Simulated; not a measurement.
CaHg: elastic-constant calculation (part 1 of 2)

CaHg (2 atoms in the cell), computed with DFT, r2SCAN, PAW with the program's default frozen-core files, scalar-relativistic; elastic constants from stresses of strained cells, no spin polarisation.

The structure derives from a Materials Project entry. It belongs to a series of runs on one base structure; here: at 30 GPa, PAW files.

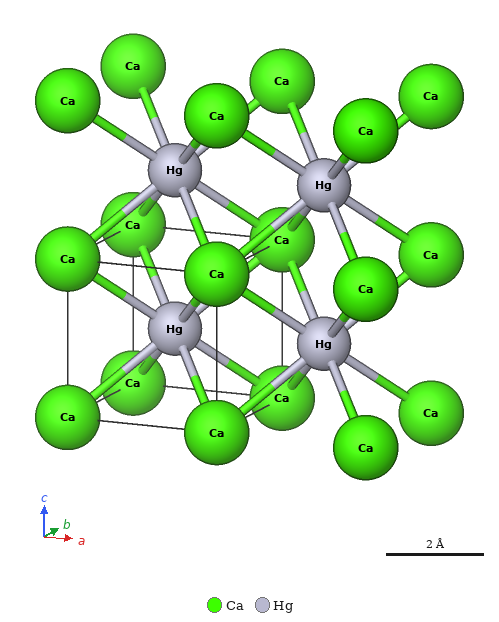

*The structure as given in the input (ball-and-stick view of the cell of the calculation, repeated 2 × 1 × 2, seen slightly off an axis). An atom can appear more than once, as a periodic image.*

**Key numbers**

```csv
quantity,value
outcome,converged
space group (tolerance 0.01 Å),Pm-3m (221)
electrons treated,30
free energy,−15649.6922 eV
Fermi energy,16.450 eV
pressure,29.97 GPa
largest force (length of the vector),under 0.001 eV/Å
hardware,"1 thread of Arm Neoverse V2, 24 GiB of memory available, shared host"
wall time,3.1 min
peak memory,0.57 GiB
```

**Remarks**

Spin–orbit coupling is left out, which matters for Hg. The cell is under a pressure of 30 GPa at this level, so it is not at its equilibrium volume.

**Input**
```yaml
crystal:
  lattice:
    - [3.36273559097, 0.0, 0.0]
    - [0.0, 3.36273559097, 0.0]
    - [0.0, 0.0, 3.36273559097]
  atoms:
    - { symbol: Ca, position: [0.0, 0.0, 0.0] }
    - { symbol: Hg, position: [0.5, 0.5, 0.5] }
kpoints:
  mp_grid: { grid: [12, 12, 12] }
scf:
  occupations: { method: fermi_dirac, width: 0.08 }
hamiltonian:
  xc: r2scan
  pseudopotentials: { kind: paw }
elastic:
  mode: relaxed_ion
  stencil: four_point
  amplitude: 0.003
```

Launch command:
```bash
dft run input.yaml --threads 1 --pin off --max-ram 2560MiB --backend cpu --events-out ev --progress --plain --runs-dir out
```

**The program's output**
```
Engine: dft, aarch64-unknown-linux-gnu
Pseudopotentials: kind: paw
Pseudopotential: Ca, paw, valence charge 10, recommended cutoff 500 eV (meta_gga), Ca.paw
Pseudopotential: Hg, paw, valence charge 20, recommended cutoff 500 eV (meta_gga), Hg.paw
Functional definition: r2SCAN
  parameter k0 = 0.174
  parameter k1 = 0.065
  parameter a1 = 4.9479
  exchange = r2scan_x(k0 = k0, k1 = k1, a1 = a1)
  correlation = r2scan_c
Crystal: 2 atoms, lattice volume = 38.026 Å³
Basis set: ecut = 500 eV, 949 PW (Γ), exchange–correlation on 100×100×100 points (64 copies of the dense FFT grid, shifted against one another)
Bands: 19, of which v1, the nominal top of the filled ones, is band 15 counted from 1 (14 counted from 0)
Symmetry: 48 space group operations
Space group: Pm-3m (ITA 221), of the structure as read, at distance tolerance 3.4e-5 Å
k-points: 84 of 1728
Non-local potential: Ca, projectors of the file, l = 0: 3, l = 1: 2, l = 2: 2
Non-local potential: Hg, projectors of the file, l = 0: 3, l = 1: 2, l = 2: 2, l = 3: 1
PAW form: soft (Blöchl's): semilocal exchange-correlation on the pseudo side does not see the compensation charge
PAW frozen core: Ca, regenerated for the run's functional (the file was generated under x = pbe(κ = 0.804, μ = 0.2195149727645171), c = pbe(β = 0.06672455060314922))
PAW frozen core: Hg, regenerated for the run's functional (the file was generated under x = pbe(κ = 0.804, μ = 0.2195149727645171), c = pbe(β = 0.06672455060314922))
PAW one-centre angular grid: Ca, 302 points (default); XC on 160 Gauss nodes
PAW one-centre angular grid: Hg, 590 points (default); XC on 160 Gauss nodes
Initial density: superposition of atomic densities (neutral atoms: chi_scale 0, normalization atom), corrected by the library's trained network
Initial wavefunctions: pseudopotential atomic-orbital guess
Functional: x = r2scan, c = r2scan; τ floored in thin density (d = 2e-4 eV/Å³)
SCF iter   1: F=—  HF=-15649.593479 eV  |F-HF|=—  |Δ(HF+E_count)|=         —  Δρ=7.07e-3  dr2=1.91e-2  dr2_τ=1.61e-2  ethr=1.77e-3  ⟨swp⟩=6.6  Hψ=8670  notcnv=0
preconditioner: auto → none  [metal: Δε(μ)=0.062 eV  Ē_g=15.093 eV  σ=0.080 eV  W_gap=0.19  n_scr=6 (ndim 8)  ℏωp=26.9 eV  f_vac=0.000  D(μ)=0.78/eV (n_scr^D=6)  sad-step TF]
SCF iter   2: F=—  HF=-15649.692666 eV  |F-HF|=—  |Δ(HF+E_count)|=   9.92e-2  Δρ=4.17e-3  dr2=8.40e-3  dr2_τ=2.88e-4  ethr=6.37e-5  ⟨swp⟩=2.0  Hψ=3443  notcnv=0  defer=1
SCF iter   3: F=—  HF=-15649.692163 eV  |F-HF|=—  |Δ(HF+E_count)|=   5.03e-4  Δρ=6.44e-4  dr2=1.61e-4  dr2_τ=6.39e-5  ethr=2.80e-5  ⟨swp⟩=2.0  Hψ=2769  notcnv=0  defer=1
SCF iter   4: F=—  HF=-15649.692193 eV  |F-HF|=—  |Δ(HF+E_count)|=   2.99e-5  Δρ=2.45e-4  dr2=1.57e-5  dr2_τ=2.83e-6  ethr=5.35e-7  ⟨swp⟩=2.0  Hψ=2452  notcnv=0  defer=1
SCF iter   5: F=—  HF=-15649.692195 eV  |F-HF|=—  |Δ(HF+E_count)|=   2.14e-6  Δρ=1.23e-4  dr2=6.95e-6  dr2_τ=9.88e-7  ethr=5.23e-8  ⟨swp⟩=2.0  Hψ=2778  notcnv=0  defer=1
SCF iter   6: F=—  HF=-15649.692201 eV  |F-HF|=—  |Δ(HF+E_count)|=   6.07e-6  Δρ=1.48e-5  dr2=9.43e-8  dr2_τ=3.78e-9  ethr=2.32e-8  ⟨swp⟩=2.0  Hψ=2154  notcnv=0  defer=1
SCF iter   7: F=—  HF=-15649.692200 eV  |F-HF|=—  |Δ(HF+E_count)|=   1.67e-6  Δρ=1.63e-6  dr2=9.42e-10  dr2_τ=2.25e-10  ethr=3.14e-10  ⟨swp⟩=2.0  Hψ=2200  notcnv=0  defer=1
SCF iter   8: F=—  HF=-15649.692200 eV  |F-HF|=—  |Δ(HF+E_count)|=  3.24e-10  Δρ=2.06e-7  dr2=8.69e-12  dr2_τ=1.91e-12  ethr=3.14e-12  ⟨swp⟩=2.0  Hψ=2792  notcnv=0  defer=1
SCF iter   9: F=—  HF=-15649.692200 eV  |F-HF|=—  |Δ(HF+E_count)|=  2.55e-11  Δρ=2.61e-8  dr2=2.38e-13  dr2_τ=6.32e-14  ethr=2.90e-14 (applied; sched 1.00e-12)  ⟨swp⟩=2.0  Hψ=2593  notcnv=0  defer=1
SCF iter  10: F=-15649.692200 eV  HF=-15649.692200 eV  |F-HF|=1.27e-11  |Δ(HF+E_count)|=  1.82e-12  Δρ=2.44e-9  dr2=1.12e-15  dr2_τ=2.26e-16  ethr=1.00e-12  ⟨swp⟩=4.2  Hψ=5090  notcnv=0
SCF 1 converged in 10 iterations: F = -15649.692200 eV  dr2 = 1.12e-15
  greatest PAW one-centre occupation: 1.002 electrons in one spin orbital (limit 2), on the Hg atom at site 1 (counted from 0), in its partial waves of l = 0
Initial density: handed on by an earlier stage of this run
Initial wavefunctions: those handed on with the density
iter 1 solved again at ethr=1.00e-12 eV; its pass at ethr=3.10e-3 eV (dr2=1.82e-14 eV) is discarded
SCF iter   1: F=—  HF=-15649.692200 eV  |F-HF|=—  |Δ(HF+E_count)|=         —  Δρ=2.47e-9  dr2=1.15e-15  dr2_τ=2.23e-16  ethr=1.00e-12  ⟨swp⟩=2.0  Hψ=7259  notcnv=0
preconditioner: auto → none  [metal: Δε(μ)=0.072 eV  Ē_g=15.022 eV  σ=0.080 eV  W_gap=0.22  n_scr=6 (ndim 8)  ℏωp=26.9 eV  f_vac=0.000  D(μ)=0.80/eV (n_scr^D=6)]
SCF iter   2: F=-15649.692200 eV  HF=-15649.692200 eV  |F-HF|=5.46e-12  |Δ(HF+E_count)|=  3.64e-12  Δρ=1.36e-9  dr2=2.89e-16  dr2_τ=3.56e-17  ethr=1.00e-12  ⟨swp⟩=4.4  Hψ=5525  notcnv=0
SCF 2 converged in 2 iterations: F = -15649.692200 eV  dr2 = 2.89e-16
Crystal: 2 atoms, lattice volume = 37.798 Å³
Symmetry: 16 space group operations
k-points: 196 of 1728
iter 1 solved again at ethr=1.37e-6 eV; its pass at ethr=3.10e-3 eV (dr2=4.10e-4 eV) is discarded
SCF iter   1: F=—  HF=-15649.646157 eV  |F-HF|=—  |Δ(HF+E_count)|=         —  Δρ=7.68e-4  dr2=3.81e-4  dr2_τ=2.47e-3  ethr=1.37e-6  ⟨swp⟩=2.1  Hψ=20944  notcnv=0
preconditioner: auto → none  [metal: Δε(μ)=0.057 eV  Ē_g=15.034 eV  σ=0.080 eV  W_gap=0.17  n_scr=6 (ndim 8)  ℏωp=27.0 eV  f_vac=0.000  D(μ)=0.79/eV (n_scr^D=6)]
SCF iter   2: F=—  HF=-15649.648677 eV  |F-HF|=—  |Δ(HF+E_count)|=   2.52e-3  Δρ=4.83e-4  dr2=7.01e-5  dr2_τ=2.06e-5  ethr=1.27e-6  ⟨swp⟩=2.0  Hψ=6314  notcnv=0
SCF iter   3: F=—  HF=-15649.648655 eV  |F-HF|=—  |Δ(HF+E_count)|=   2.21e-5  Δρ=1.48e-4  dr2=5.30e-6  dr2_τ=6.85e-7  ethr=2.34e-7  ⟨swp⟩=2.0  Hψ=5088  notcnv=0
SCF iter   4: F=—  HF=-15649.648662 eV  |F-HF|=—  |Δ(HF+E_count)|=   6.80e-6  Δρ=2.79e-5  dr2=2.24e-7  dr2_τ=2.32e-8  ethr=1.77e-8  ⟨swp⟩=2.0  Hψ=6243  notcnv=0
SCF iter   5: F=—  HF=-15649.648670 eV  |F-HF|=—  |Δ(HF+E_count)|=   8.36e-6  Δρ=1.48e-5  dr2=6.34e-8  dr2_τ=7.33e-9  ethr=7.48e-10  ⟨swp⟩=2.0  Hψ=5937  notcnv=0
SCF iter   6: F=—  HF=-15649.648670 eV  |F-HF|=—  |Δ(HF+E_count)|=   4.53e-9  Δρ=4.52e-6  dr2=6.33e-9  dr2_τ=3.67e-10  ethr=2.11e-10  ⟨swp⟩=2.0  Hψ=5661  notcnv=0
SCF iter   7: F=—  HF=-15649.648670 eV  |F-HF|=—  |Δ(HF+E_count)|=  8.00e-10  Δρ=5.93e-7  dr2=9.13e-11  dr2_τ=1.54e-11  ethr=2.11e-11  ⟨swp⟩=3.0  Hψ=6856  notcnv=0
SCF iter   8: F=—  HF=-15649.648670 eV  |F-HF|=—  |Δ(HF+E_count)|=  4.73e-11  Δρ=1.45e-7  dr2=5.66e-12  dr2_τ=7.90e-13  ethr=3.04e-13 (applied; sched 1.00e-12)  ⟨swp⟩=2.0  Hψ=5879  notcnv=0
SCF iter   9: F=—  HF=-15649.648670 eV  |F-HF|=—  |Δ(HF+E_count)|=  5.46e-12  Δρ=2.11e-8  dr2=1.16e-13  dr2_τ=1.47e-14  ethr=1.89e-14 (applied; sched 1.00e-12)  ⟨swp⟩=2.1  Hψ=5912  notcnv=0
SCF iter  10: F=-15649.648670 eV  HF=-15649.648670 eV  |F-HF|=3.64e-12  |Δ(HF+E_count)|=  1.82e-12  Δρ=1.27e-9  dr2=4.07e-16  dr2_τ=7.34e-17  ethr=1.00e-12  ⟨swp⟩=4.0  Hψ=11795  notcnv=0
SCF 3 converged in 10 iterations: F = -15649.648670 eV  dr2 = 4.07e-16
Crystal: 2 atoms, lattice volume = 38.254 Å³
Basis set: ecut = 500 eV, 957 PW (Γ), exchange–correlation on 100×100×100 points (64 copies of the dense FFT grid, shifted against one another)
iter 1 solved again at ethr=6.64e-10 eV; its pass at ethr=3.10e-3 eV (dr2=1.99e-7 eV) is discarded
SCF iter   1: F=—  HF=-15649.733932 eV  |F-HF|=—  |Δ(HF+E_count)|=         —  Δρ=1.61e-4  dr2=2.02e-7  dr2_τ=4.97e-7  ethr=6.64e-10  ⟨swp⟩=2.1  Hψ=19792  notcnv=0
preconditioner: auto → none  [metal: Δε(μ)=0.058 eV  Ē_g=15.003 eV  σ=0.080 eV  W_gap=0.18  n_scr=6 (ndim 8)  ℏωp=26.8 eV  f_vac=0.000  D(μ)=0.80/eV (n_scr^D=6)]
SCF iter   2: F=—  HF=-15649.734010 eV  |F-HF|=—  |Δ(HF+E_count)|=   7.82e-5  Δρ=8.04e-5  dr2=5.76e-8  dr2_τ=1.23e-6  ethr=6.64e-10  ⟨swp⟩=2.0  Hψ=6371  notcnv=0
SCF iter   3: F=—  HF=-15649.734040 eV  |F-HF|=—  |Δ(HF+E_count)|=   3.03e-5  Δρ=1.17e-5  dr2=2.29e-8  dr2_τ=1.93e-8  ethr=1.92e-10  ⟨swp⟩=2.0  Hψ=6374  notcnv=0
SCF iter   4: F=—  HF=-15649.734041 eV  |F-HF|=—  |Δ(HF+E_count)|=   4.22e-7  Δρ=2.56e-6  dr2=1.16e-9  dr2_τ=5.53e-10  ethr=7.62e-11  ⟨swp⟩=2.0  Hψ=5460  notcnv=0
SCF iter   5: F=—  HF=-15649.734041 eV  |F-HF|=—  |Δ(HF+E_count)|=   1.10e-8  Δρ=1.65e-6  dr2=2.82e-10  dr2_τ=3.47e-10  ethr=3.88e-12  ⟨swp⟩=2.0  Hψ=5773  notcnv=0
SCF iter   6: F=—  HF=-15649.734041 eV  |F-HF|=—  |Δ(HF+E_count)|=   1.22e-8  Δρ=2.41e-7  dr2=2.58e-11  dr2_τ=3.03e-12  ethr=9.40e-13 (applied; sched 1.00e-12)  ⟨swp⟩=2.1  Hψ=5958  notcnv=0
SCF iter   7: F=—  HF=-15649.734041 eV  |F-HF|=—  |Δ(HF+E_count)|=  1.09e-11  Δρ=9.60e-8  dr2=3.26e-12  dr2_τ=2.73e-13  ethr=8.60e-14 (applied; sched 1.00e-12)  ⟨swp⟩=2.3  Hψ=5467  notcnv=0
SCF iter   8: F=—  HF=-15649.734041 eV  |F-HF|=—  |Δ(HF+E_count)|=  3.64e-12  Δρ=3.12e-8  dr2=3.41e-13  dr2_τ=2.79e-14  ethr=1.09e-14 (applied; sched 1.00e-12)  ⟨swp⟩=2.3  Hψ=5546  notcnv=0
SCF iter   9: F=-15649.734041 eV  HF=-15649.734041 eV  |F-HF|=1.82e-12  |Δ(HF+E_count)|=  3.64e-12  Δρ=4.09e-9  dr2=5.15e-15  dr2_τ=5.01e-16  ethr=1.00e-12  ⟨swp⟩=4.0  Hψ=12177  notcnv=0
SCF 4 converged in 9 iterations: F = -15649.734041 eV  dr2 = 5.15e-15
Crystal: 2 atoms, lattice volume = 38.140 Å³
SCF iter   1: F=—  HF=-15649.713331 eV  |F-HF|=—  |Δ(HF+E_count)|=         —  Δρ=1.89e-5  dr2=2.57e-9  dr2_τ=2.49e-10  ethr=1.00e-12  ⟨swp⟩=9.0  Hψ=26661  notcnv=0
preconditioner: auto → none  [metal: Δε(μ)=0.065 eV  Ē_g=15.013 eV  σ=0.080 eV  W_gap=0.20  n_scr=6 (ndim 8)  ℏωp=26.9 eV  f_vac=0.000  D(μ)=0.80/eV (n_scr^D=6)]
SCF iter   2: F=—  HF=-15649.713332 eV  |F-HF|=—  |Δ(HF+E_count)|=   1.09e-6  Δρ=9.44e-6  dr2=5.99e-10  dr2_τ=1.63e-8  ethr=1.00e-12  ⟨swp⟩=2.1  Hψ=7542  notcnv=0
SCF iter   3: F=—  HF=-15649.713332 eV  |F-HF|=—  |Δ(HF+E_count)|=   4.03e-7  Δρ=6.27e-7  dr2=1.31e-11  dr2_τ=6.36e-11  ethr=1.00e-12  ⟨swp⟩=2.1  Hψ=5970  notcnv=0
SCF iter   4: F=—  HF=-15649.713332 eV  |F-HF|=—  |Δ(HF+E_count)|=   1.76e-9  Δρ=1.12e-7  dr2=3.72e-12  dr2_τ=6.87e-13  ethr=4.38e-14 (applied; sched 1.00e-12)  ⟨swp⟩=2.0  Hψ=5947  notcnv=0
SCF iter   5: F=—  HF=-15649.713332 eV  |F-HF|=—  |Δ(HF+E_count)|=  3.46e-11  Δρ=6.24e-8  dr2=1.75e-12  dr2_τ=2.19e-13  ethr=1.24e-14 (applied; sched 1.00e-12)  ⟨swp⟩=2.1  Hψ=6344  notcnv=0
SCF iter   6: F=-15649.713332 eV  HF=-15649.713332 eV  |F-HF|=3.64e-12  |Δ(HF+E_count)|=  9.09e-12  Δρ=6.62e-9  dr2=6.79e-15  dr2_τ=3.16e-15  ethr=1.00e-12  ⟨swp⟩=3.0  Hψ=14531  notcnv=0
SCF 5 converged in 6 iterations: F = -15649.713332 eV  dr2 = 6.79e-15
Crystal: 2 atoms, lattice volume = 37.912 Å³
```
